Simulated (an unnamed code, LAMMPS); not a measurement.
## Charge trapping in a frame of aqueous K+ and HCO3-, 4.8 mol of salt per kg of water from 300 K (204 atoms)

Aim: add and remove one electron in a frame of aqueous K+ and HCO3-, 4.8 mol of salt per kg of water from 300 K (204 atoms), with atoms held and relaxed, and read trapping energy and localisation.

Method: Kohn-Sham DFT, LDA, PAW (set soft_2), plane waves, in the unnamed code.

### 1. Set-up

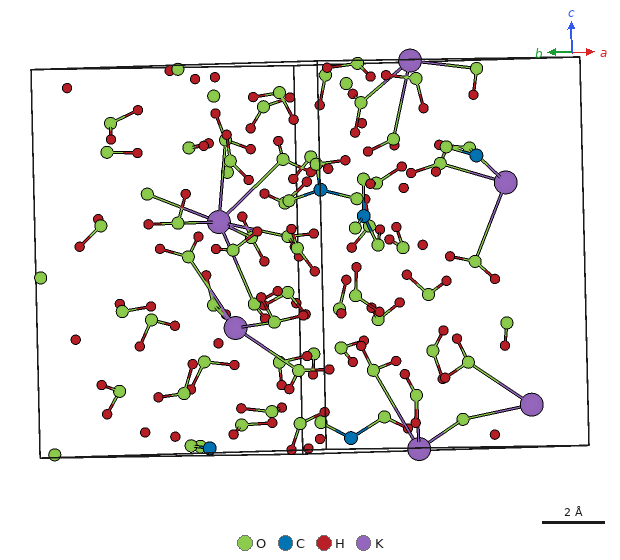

The starting structure, seen from a free direction (oxygen green, carbon blue, hydrogen red, potassium purple). Bonds to atoms that aren't drawn are left out. Some periodic images of atoms are drawn too.

The cell holds 204 atoms: 73 O, 5 C, 121 H and 5 K. Its edges and angles: a = 12.629 Å, b = 12.629 Å, c = 12.629 Å, α = 90.0°, β = 90.0°, γ = 90.0°. 58 H2O, 5 K+, 5 HCO3- placed at random, at 1.27 g/cm³; overlaps pushed apart, then 10 ps at 420 K with Joung-Cheatham ions (J. Phys. Chem. B 112, 9020 (2008)); MMFF94 bonds, angles, torsions, charges and radii (Halgren, J. Comput. Chem. 17, 490 (1996)) in harmonic and 12-6 forms; SPC/E water (Berendsen, Grigera and Straatsma, J. Phys. Chem. 91, 6269 (1987)). Snapshot after 20 ps at 300 K and fixed volume.

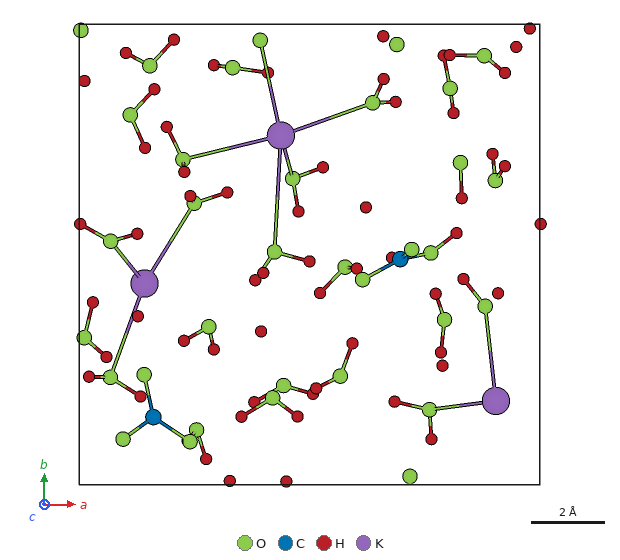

A slice 6 Å thick through the middle of the cell. Bonds to atoms that aren't drawn are left out.

Limits known from the start: The network of contacts between molecules at the start is that of the classical potential that made the cell, and needn't be the one that DFT or experiment would give. The Brillouin zone is sampled at Γ only, in a cell whose shortest periodic width is 13 Å. The liquid is relaxed first, so the results are those of a frozen frame at zero temperature.

### 2. Single point at the start

The forces at the start show how far the geometry lies from a minimum of this functional.

Contents of input.yaml:

```yaml
crystal:
  lattice:
    - [12.62925, 0.0, 0.0]
    - [0.0, 12.62925, 0.0]
    - [0.0, 0.0, 12.62925]
  atoms:
    - { symbol: O, position: [0.70714, 0.12423, 0.77152] }
    - { symbol: C, position: [0.64411, 0.04288, 0.75098] }
    - { symbol: O, position: [0.55083, 0.06186, 0.77452] }
    - { symbol: O, position: [0.68954, 0.95564, 0.72757] }
    - { symbol: H, position: [0.65682, 0.18353, 0.7813] }
    - { symbol: O, position: [0.09492, 0.09883, 0.73532] }
    - { symbol: C, position: [0.16084, 0.14652, 0.67006] }
    - { symbol: O, position: [0.24043, 0.09327, 0.6449] }
    - { symbol: O, position: [0.14075, 0.23878, 0.64399] }
    - { symbol: H, position: [0.13658, 0.03492, 0.74378] }
    - { symbol: O, position: [0.06075, 0.52744, 0.02051] }
    - { symbol: C, position: [0.02401, 0.42915, 0.01209] }
    - { symbol: O, position: [0.0375, 0.39851, 0.91802] }
    - { symbol: O, position: [0.95329, 0.39516, 0.07645] }
    - { symbol: H, position: [0.1124, 0.53098, 0.96394] }
    - { symbol: O, position: [0.9885, 0.70153, 0.08918] }
    - { symbol: C, position: [0.91681, 0.75422, 0.03654] }
    - { symbol: O, position: [0.89167, 0.71859, 0.94872] }
    - { symbol: O, position: [0.89573, 0.83816, 0.07867] }
    - { symbol: H, position: [0.9993, 0.6303, 0.05777] }
    - { symbol: O, position: [0.7632, 0.50301, 0.52942] }
    - { symbol: C, position: [0.69693, 0.48956, 0.60453] }
    - { symbol: O, position: [0.72184, 0.51046, 0.69977] }
    - { symbol: O, position: [0.6151, 0.44507, 0.57361] }
    - { symbol: H, position: [0.81916, 0.54618, 0.57006] }
    - { symbol: O, position: [0.4072, 0.4039, 0.75794] }
    - { symbol: H, position: [0.39474, 0.33266, 0.7257] }
    - { symbol: H, position: [0.39944, 0.45974, 0.70234] }
    - { symbol: O, position: [0.87932, 0.93127, 0.64608] }
    - { symbol: H, position: [0.8042, 0.93274, 0.67109] }
    - { symbol: H, position: [0.92423, 0.89402, 0.6996] }
    - { symbol: O, position: [0.2545, 0.11862, 0.3957] }
    [... 166 atom lines left out ...]
    - { symbol: H, position: [0.89734, 0.71802, 0.52629] }
    - { symbol: K, position: [0.96435, 0.1638, 0.10894] }
    - { symbol: K, position: [0.75445, 0.36798, 0.0014] }
    - { symbol: K, position: [0.14163, 0.4367, 0.32088] }
    - { symbol: K, position: [0.90455, 0.1817, 0.68194] }
    - { symbol: K, position: [0.43766, 0.75793, 0.59777] }
kpoints:
  mp_grid: { grid: [1, 1, 1] }
hamiltonian:
  xc: lda
scf:
  occupations: { method: fixed }
output:
  forces: true
```

Launch:

```
dft run input.yaml --threads 4 --pin off --max-ram 8192MiB --backend cpu --events-out ev --progress --plain --runs-dir out
```

Numbers of over 12 decimals in the logs are rounded to 6 here.

Output:

```text
[...]
Pseudopotentials: kind: paw
Pseudopotential: O, paw, valence charge 6, recommended cutoff 420 eV (normal), O.paw
Pseudopotential: C, paw, valence charge 4, recommended cutoff 420 eV (normal), C.paw
Pseudopotential: H, paw, valence charge 1, recommended cutoff 420 eV (normal), H.paw
Pseudopotential: K, paw, valence charge 9, recommended cutoff 420 eV (normal), K.paw
[... 3 lines on functional and potentials left out ...]
Crystal: 204 atoms, lattice volume = 2014.340 Å³
Basis set: ecut = 420 eV, 39223 PW (Γ)
Bands: 516, of which v1, the nominal top of the filled ones, is band 312 counted from 1 (311 counted from 0)
Symmetry: 1 space group operations
Space group: P1 (ITA 1), of the structure as read, at distance tolerance 1.3e-4 Å
k-points: 1
[... 12 lines on functional and potentials left out ...]
Initial density: superposition of atomic densities (neutral atoms: chi_scale 0, normalization atom), corrected by the library's trained network
Initial wavefunctions: pseudopotential atomic-orbital guess
[...]
SCF iter   1: F=—  HF=-51146.402592 eV  |F-HF|=—  |Δ(HF+E_count)|=         —  Δρ=8.78e-3  dr2=1.43e0  ethr=1.77e-3  ⟨swp⟩=5.0  Hψ=1624  notcnv=0  defer=202
preconditioner: auto → Resta (q_TF=auto, 2.244 Å⁻¹)  ε∞=2.3  [insulator: Δε(μ)=3.544 eV  Ē_g=17.623 eV  n_scr=388 (ndim 8)  ℏωp=20.4 eV  f_vac=0.237  ε∞_Penn≈2.3]
SCF iter   2: F=—  HF=-51145.976323 eV  |F-HF|=—  |Δ(HF+E_count)|=   4.26e-1  Δρ=4.05e-3  dr2=2.58e-1  ethr=2.30e-4  ⟨swp⟩=2.0  Hψ=748  notcnv=0  defer=202
SCF iter   3: F=—  HF=-51145.890798 eV  |F-HF|=—  |Δ(HF+E_count)|=   8.55e-2  Δρ=1.58e-3  dr2=6.15e-2  ethr=4.14e-5  ⟨swp⟩=3.0  Hψ=626  notcnv=0  defer=94
automatic band count: iteration 3 solves 408 bands in place of 516: the levels show a gap, and the empty bands left out lie too high to hold charge; the band table lists the bands solved (type scf.n_extra_bands for more)
SCF iter   4: F=—  HF=-51145.871732 eV  |F-HF|=—  |Δ(HF+E_count)|=   1.91e-2  Δρ=4.63e-4  dr2=4.62e-3  ethr=9.85e-6  ⟨swp⟩=3.0  Hψ=626  notcnv=0  defer=94
SCF iter   5: F=—  HF=-51145.871260 eV  |F-HF|=—  |Δ(HF+E_count)|=   4.72e-4  Δρ=2.86e-4  dr2=1.45e-3  ethr=7.40e-7  ⟨swp⟩=2.0  Hψ=625  notcnv=0  defer=94
[...]
SCF iter  10: F=—  HF=-51145.871622 eV  |F-HF|=—  |Δ(HF+E_count)|=   2.12e-7  Δρ=2.36e-6  dr2=1.05e-7  ethr=1.60e-11  ⟨swp⟩=5.0  Hψ=1450  notcnv=0
SCF iter  11: F=-51145.871622 eV  HF=-51145.871622 eV  |F-HF|=5.17e-9  |Δ(HF+E_count)|=   1.01e-8  Δρ=5.76e-7  dr2=6.66e-9  ethr=1.60e-11  ⟨swp⟩=5.0  Hψ=1232  notcnv=0
SCF 1 converged in 11 iterations: F = -51145.871622 eV  dr2 = 6.66e-9
[...]
SCF converged after 11 iterations
Free energy (F): -51145.871622 eV
Harris-Foulkes:  -51145.871622 eV  (|F-HF|=5.17e-9)
Internal energy: -51145.871622 eV  (E = F + TS)
E sigma→0 (E₀):  -51145.871622 eV
Fermi energy:    -0.893225 eV
--- Per-component energies (eV) ---
[...]
Σ components = -51145.871622   (vs F -51145.871622, Δ=0.00e0)
--- Forces (eV/Å), atoms counted from 1 ---
  atom   1  O      1.06348727     0.41228100    -0.51204898
  atom   2  C      2.40855741    -1.82861121     0.78599613
  atom   3  O     -1.51191012    -1.09798389    -1.00254774
  atom   4  O     -1.52111888     1.26230355     0.23353350
[...]
atom 204  K      0.05960047     0.24741098    -0.21441885
  max |Σ_I F_I| component: 6.28e-5 eV/Å
```

Run time: 22 s. Hardware: 4 threads of Intel Xeon Platinum 8259CL at 2.50GHz (Skylake/Cascade Lake), shared host; peak memory 2.7 GiB.

Reading the cycles: dr2 is the Hartree energy of the density residual (eV), the measure of convergence; HF is the Harris–Foulkes estimate of the energy, which meets the free energy F at convergence.

The r.m.s. force at the start is 0.59 eV/Å.

### 3. Relaxation

With the cell held, the atoms are moved downhill towards a nearby minimum.

Contents of input.yaml:

```yaml
crystal:
  lattice:
    - [12.62925, 0.0, 0.0]
    - [0.0, 12.62925, 0.0]
    - [0.0, 0.0, 12.62925]
  atoms:
    [... the 204 atom lines of step 2 ...]
kpoints:
  mp_grid: { grid: [1, 1, 1] }
hamiltonian:
  xc: lda
scf:
  occupations: { method: fixed }
output:
  forces: true
relax:
  f_tol: 0.06
  max_steps: 150
```

Output:

```text
[...]
Crystal: 204 atoms, lattice volume = 2014.340 Å³
Basis set: ecut = 420 eV, 39223 PW (Γ)
Bands: 516, of which v1, the nominal top of the filled ones, is band 312 counted from 1 (311 counted from 0)
Symmetry: 1 space group operations
[...]
k-points: 1
[...]
SCF iter   1: F=—  HF=-51146.402592 eV  |F-HF|=—  |Δ(HF+E_count)|=         —  Δρ=8.78e-3  dr2=1.43e0  ethr=1.77e-3  ⟨swp⟩=5.0  Hψ=1624  notcnv=0  defer=202
[...]
SCF iter   7: F=-51145.871615 eV  HF=-51145.871619 eV  |F-HF|=3.08e-6  |Δ(HF+E_count)|=   7.13e-6  Δρ=3.02e-5  dr2=1.62e-5  ethr=1.44e-8  ⟨swp⟩=3.0  Hψ=1397  notcnv=0
SCF 1 converged in 7 iterations: F = -51145.871615 eV  dr2 = 1.62e-5
[...]
relax step   1: F+E_penalty+E_count = -51145.87161548 eV  Δ(F+E_penalty+E_count) = +0.000e0 eV  max|allowed force component| = 4.276e0 eV/Å  Δτ_max = 0.0000 Å  (7 SCF iters, dr2 threshold 9.00e-5 eV, accepted)
[... from here on, the SCF cycles and remarks between the steps are left out ...]
relax step   2: F+E_penalty+E_count = -51151.06042688 eV  Δ(F+E_penalty+E_count) = -5.189e0 eV  max|allowed force component| = 2.044e0 eV/Å  Δτ_max = 0.1967 Å  (7 SCF iters, dr2 threshold 1.00e-4 eV, accepted)
relax step   3: F+E_penalty+E_count = -51153.65328130 eV  Δ(F+E_penalty+E_count) = -2.593e0 eV  max|allowed force component| = 1.505e0 eV/Å  Δτ_max = 0.1950 Å  (7 SCF iters, dr2 threshold 1.00e-4 eV, accepted)
relax step   4: F+E_penalty+E_count = -51155.18551383 eV  Δ(F+E_penalty+E_count) = -1.532e0 eV  max|allowed force component| = 1.080e0 eV/Å  Δτ_max = 0.1950 Å  (7 SCF iters, dr2 threshold 1.00e-4 eV, accepted)
relax step   5: F+E_penalty+E_count = -51156.26615171 eV  Δ(F+E_penalty+E_count) = -1.081e0 eV  max|allowed force component| = 7.850e-1 eV/Å  Δτ_max = 0.1951 Å  (7 SCF iters, dr2 threshold 1.00e-4 eV, accepted)
relax step   6: F+E_penalty+E_count = -51157.01580183 eV  Δ(F+E_penalty+E_count) = -7.497e-1 eV  max|allowed force component| = 5.976e-1 eV/Å  Δτ_max = 0.1952 Å  (7 SCF iters, dr2 threshold 1.00e-4 eV, accepted)
relax step   7: F+E_penalty+E_count = -51157.50006737 eV  Δ(F+E_penalty+E_count) = -4.843e-1 eV  max|allowed force component| = 5.164e-1 eV/Å  Δτ_max = 0.1951 Å  (7 SCF iters, dr2 threshold 1.00e-4 eV, accepted)
relax step   8: F+E_penalty+E_count = -51157.88868750 eV  Δ(F+E_penalty+E_count) = -3.886e-1 eV  max|allowed force component| = 5.637e-1 eV/Å  Δτ_max = 0.1952 Å  (7 SCF iters, dr2 threshold 1.00e-4 eV, accepted)
relax step   9: F+E_penalty+E_count = -51158.21883225 eV  Δ(F+E_penalty+E_count) = -3.301e-1 eV  max|allowed force component| = 4.079e-1 eV/Å  Δτ_max = 0.1950 Å  (7 SCF iters, dr2 threshold 1.00e-4 eV, accepted)
relax step  10: F+E_penalty+E_count = -51158.51097964 eV  Δ(F+E_penalty+E_count) = -2.921e-1 eV  max|allowed force component| = 4.154e-1 eV/Å  Δτ_max = 0.1942 Å  (7 SCF iters, dr2 threshold 8.71e-5 eV, accepted)
relax step  11: F+E_penalty+E_count = -51158.74145774 eV  Δ(F+E_penalty+E_count) = -2.305e-1 eV  max|allowed force component| = 3.649e-1 eV/Å  Δτ_max = 0.1949 Å  (7 SCF iters, dr2 threshold 9.04e-5 eV, accepted)
relax step  12: F+E_penalty+E_count = -51158.95352460 eV  Δ(F+E_penalty+E_count) = -2.121e-1 eV  max|allowed force component| = 4.877e-1 eV/Å  Δτ_max = 0.1950 Å  (6 SCF iters, dr2 threshold 1.00e-4 eV, accepted)
relax step  13: F+E_penalty+E_count = -51159.17514062 eV  Δ(F+E_penalty+E_count) = -2.216e-1 eV  max|allowed force component| = 4.509e-1 eV/Å  Δτ_max = 0.1951 Å  (6 SCF iters, dr2 threshold 1.00e-4 eV, accepted)
relax step  14: F+E_penalty+E_count = -51159.38194364 eV  Δ(F+E_penalty+E_count) = -2.068e-1 eV  max|allowed force component| = 5.136e-1 eV/Å  Δτ_max = 0.1928 Å  (6 SCF iters, dr2 threshold 1.00e-4 eV, accepted)
relax step  15: F+E_penalty+E_count = -51159.56287950 eV  Δ(F+E_penalty+E_count) = -1.809e-1 eV  max|allowed force component| = 4.162e-1 eV/Å  Δτ_max = 0.1909 Å  (6 SCF iters, dr2 threshold 1.00e-4 eV, accepted)
relax step  16: F+E_penalty+E_count = -51159.72472721 eV  Δ(F+E_penalty+E_count) = -1.618e-1 eV  max|allowed force component| = 5.411e-1 eV/Å  Δτ_max = 0.1932 Å  (6 SCF iters, dr2 threshold 1.00e-4 eV, accepted)
relax step  17: F+E_penalty+E_count = -51159.85326288 eV  Δ(F+E_penalty+E_count) = -1.285e-1 eV  max|allowed force component| = 4.808e-1 eV/Å  Δτ_max = 0.1948 Å  (6 SCF iters, dr2 threshold 1.00e-4 eV, accepted)
relax step  18: F+E_penalty+E_count = -51159.99186842 eV  Δ(F+E_penalty+E_count) = -1.386e-1 eV  max|allowed force component| = 2.171e-1 eV/Å  Δτ_max = 0.1957 Å  (6 SCF iters, dr2 threshold 1.00e-4 eV, accepted)
relax step  19: F+E_penalty+E_count = -51160.12728358 eV  Δ(F+E_penalty+E_count) = -1.354e-1 eV  max|allowed force component| = 2.104e-1 eV/Å  Δτ_max = 0.1949 Å  (7 SCF iters, dr2 threshold 9.60e-6 eV, accepted)
relax step  20: F+E_penalty+E_count = -51160.21183091 eV  Δ(F+E_penalty+E_count) = -8.455e-2 eV  max|allowed force component| = 3.513e-1 eV/Å  Δτ_max = 0.1949 Å  (7 SCF iters, dr2 threshold 9.02e-6 eV, accepted)
[...]
relax step  24: F+E_penalty+E_count = -51160.52706121 eV  Δ(F+E_penalty+E_count) = -4.707e-2 eV  max|allowed force component| = 7.832e-1 eV/Å  Δτ_max = 0.2000 Å  (5 SCF iters, dr2 threshold 1.00e-4 eV, accepted)
[...]
relax step  46: F+E_penalty+E_count = -51162.02041440 eV  Δ(F+E_penalty+E_count) = +7.625e-2 eV  max|allowed force component| = 4.111e-1 eV/Å  Δτ_max = 0.1928 Å  (7 SCF iters, dr2 threshold 1.00e-4 eV, rejected (line search))
relax step  47: F+E_penalty+E_count = -51162.12963108 eV  Δ(F+E_penalty+E_count) = -3.296e-2 eV  max|allowed force component| = 8.753e-2 eV/Å  Δτ_max = 0.0939 Å  (10 SCF iters, accepted)
relax step  48: F+E_penalty+E_count = -51162.13413907 eV  Δ(F+E_penalty+E_count) = -4.508e-3 eV  max|allowed force component| = 2.078e-1 eV/Å  Δτ_max = 0.0506 Å  (9 SCF iters, accepted)
relax step  49: F+E_penalty+E_count = -51162.14280172 eV  Δ(F+E_penalty+E_count) = -8.663e-3 eV  max|allowed force component| = 7.855e-2 eV/Å  Δτ_max = 0.0439 Å  (8 SCF iters, accepted)
relax step  50: F+E_penalty+E_count = -51162.16476002 eV  Δ(F+E_penalty+E_count) = -2.196e-2 eV  max|allowed force component| = 3.106e-1 eV/Å  Δτ_max = 0.1727 Å  (9 SCF iters, accepted)
[...]
relax step  56: F+E_penalty+E_count = -51162.47322457 eV  Δ(F+E_penalty+E_count) = -5.514e-2 eV  max|allowed force component| = 2.107e-1 eV/Å  Δτ_max = 0.2000 Å  (7 SCF iters, dr2 threshold 7.65e-6 eV, accepted)
relax step  57: F+E_penalty+E_count = -51162.52095970 eV  Δ(F+E_penalty+E_count) = -4.774e-2 eV  max|allowed force component| = 5.293e-1 eV/Å  Δτ_max = 0.1951 Å  (7 SCF iters, dr2 threshold 5.14e-6 eV, accepted)
relax step  58: F+E_penalty+E_count = -51162.57115759 eV  Δ(F+E_penalty+E_count) = -5.020e-2 eV  max|allowed force component| = 2.538e-1 eV/Å  Δτ_max = 0.1943 Å  (5 SCF iters, dr2 threshold 1.00e-4 eV, accepted)
relax step  59: F+E_penalty+E_count = -51162.62670505 eV  Δ(F+E_penalty+E_count) = -5.555e-2 eV  max|allowed force component| = 1.817e-1 eV/Å  Δτ_max = 0.2000 Å  (7 SCF iters, dr2 threshold 1.48e-5 eV, accepted)
relax step  60: F+E_penalty+E_count = -51162.64649222 eV  Δ(F+E_penalty+E_count) = -1.979e-2 eV  max|allowed force component| = 1.396e-1 eV/Å  Δτ_max = 0.1254 Å  (7 SCF iters, dr2 threshold 7.60e-6 eV, accepted)
relax step  61: F+E_penalty+E_count = -51162.63211534 eV  Δ(F+E_penalty+E_count) = +1.438e-2 eV  max|allowed force component| = 2.533e-1 eV/Å  Δτ_max = 0.2000 Å  (7 SCF iters, dr2 threshold 9.99e-6 eV, rejected (line search))
relax step  62: F+E_penalty+E_count = -51162.66416869 eV  Δ(F+E_penalty+E_count) = -1.768e-2 eV  max|allowed force component| = 1.155e-1 eV/Å  Δτ_max = 0.0962 Å  (9 SCF iters, accepted)
relax step  63: F+E_penalty+E_count = -51162.66531761 eV  Δ(F+E_penalty+E_count) = -1.149e-3 eV  max|allowed force component| = 1.473e-1 eV/Å  Δτ_max = 0.0227 Å  (6 SCF iters, dr2 threshold 7.87e-6 eV, accepted)
relax step  64: F+E_penalty+E_count = -51162.65206525 eV  Δ(F+E_penalty+E_count) = +1.325e-2 eV  max|allowed force component| = 1.330e-1 eV/Å  Δτ_max = 0.1121 Å  (7 SCF iters, dr2 threshold 1.49e-5 eV, rejected (line search))
relax step  65: F+E_penalty+E_count = -51162.67111023 eV  Δ(F+E_penalty+E_count) = -5.793e-3 eV  max|allowed force component| = 6.998e-2 eV/Å  Δτ_max = 0.0295 Å  (9 SCF iters, accepted)
relax step  66: F+E_penalty+E_count = -51162.67127477 eV  Δ(F+E_penalty+E_count) = -1.645e-4 eV  max|allowed force component| = 7.450e-2 eV/Å  Δτ_max = 0.0253 Å  (7 SCF iters, accepted)
relax step  67: F+E_penalty+E_count = -51162.66294943 eV  Δ(F+E_penalty+E_count) = +8.325e-3 eV  max|allowed force component| = 1.502e-1 eV/Å  Δτ_max = 0.1125 Å  (9 SCF iters, rejected (line search))
relax step  68: F+E_penalty+E_count = -51162.67647404 eV  Δ(F+E_penalty+E_count) = -5.199e-3 eV  max|allowed force component| = 7.985e-2 eV/Å  Δτ_max = 0.0503 Å  (9 SCF iters, accepted)
relax step  69: F+E_penalty+E_count = -51162.67924870 eV  Δ(F+E_penalty+E_count) = -2.775e-3 eV  max|allowed force component| = 1.133e-1 eV/Å  Δτ_max = 0.0548 Å  (6 SCF iters, dr2 threshold 6.38e-6 eV, accepted)
relax step  70: F+E_penalty+E_count = -51162.68147401 eV  Δ(F+E_penalty+E_count) = -2.225e-3 eV  max|allowed force component| = 1.375e-1 eV/Å  Δτ_max = 0.0268 Å  (5 SCF iters, dr2 threshold 1.28e-5 eV, accepted)
relax step  71: F+E_penalty+E_count = -51162.66352306 eV  Δ(F+E_penalty+E_count) = +1.795e-2 eV  max|allowed force component| = 1.864e-1 eV/Å  Δτ_max = 0.1266 Å  (7 SCF iters, dr2 threshold 1.89e-5 eV, rejected (line search))
relax step  72: F+E_penalty+E_count = -51162.68680978 eV  Δ(F+E_penalty+E_count) = -5.336e-3 eV  max|allowed force component| = 1.369e-1 eV/Å  Δτ_max = 0.0395 Å  (9 SCF iters, accepted)
relax step  73: F+E_penalty+E_count = -51162.68525157 eV  Δ(F+E_penalty+E_count) = +1.558e-3 eV  max|allowed force component| = 2.040e-1 eV/Å  Δτ_max = 0.0633 Å  (6 SCF iters, dr2 threshold 1.86e-5 eV, rejected (line search))
relax step  74: F+E_penalty+E_count = -51162.68961615 eV  Δ(F+E_penalty+E_count) = -2.806e-3 eV  max|allowed force component| = 3.174e-2 eV/Å  Δτ_max = 0.0295 Å  (8 SCF iters, accepted)
SCF converged after 8 iterations
Free energy (F): -51162.689616 eV
[...]
Internal energy: -51162.689616 eV  (E = F + TS)
E sigma→0 (E₀):  -51162.689616 eV
Fermi energy:    -1.333436 eV
[...]
Σ components = -51162.689616   (vs F -51162.689616, Δ=0.00e0)
--- Forces (eV/Å), atoms counted from 1 ---
  atom   1  O     -0.01514782     0.00686615     0.00367213
  atom   2  C      0.02081701     0.00840074    -0.01100156
  atom   3  O     -0.00320020    -0.00555899     0.00226908
  atom   4  O     -0.01061256     0.00163589     0.00637388
[...]
atom 204  K     -0.00190471    -0.00593264     0.00015109
  max |Σ_I F_I| component: 1.49e-4 eV/Å
--- Relaxed structure (74 steps of the walk, 68 accepted, 0 SCFs on fresh bases) ---
  F+E_penalty+E_count = -51162.68961615 eV   max|allowed force component| = 3.174e-2 eV/Å
  atoms:
    - { symbol: O, position: [0.707923, 0.125704, 0.742062] }
    - { symbol: C, position: [0.651684, 0.043874, 0.756379] }
    - { symbol: O, position: [0.550881, 0.051230, 0.772897] }
    - { symbol: O, position: [0.694825, 0.950630, 0.753653] }
[...]
- { symbol: K, position: [0.465690, 0.724006, 0.642405] }
```

It took 15 min on 4 threads; peak memory 2.6 GiB; 54 min of CPU time.

The relaxation converged after 74 steps, 16.8 eV below its start, with a largest force component of 0.032 eV/Å.

[end of part 1 of 3]

[Logs are printed without paths, hosts, clocks, repeated set-up lines and the standing remarks that a program may print on its own settings, such as how far it seeks lower states.]

[Hosts, paths, dates, database ids (printed as entryN), source tags and the programs' standing remarks are cut or masked in the printed files.]

[The MMFF94 radii named for the starting cell were scaled by 0.96; in molecules described by MMFF94, hydrogen bound to N, O or S took a small fixed 12-6 site in their place.]
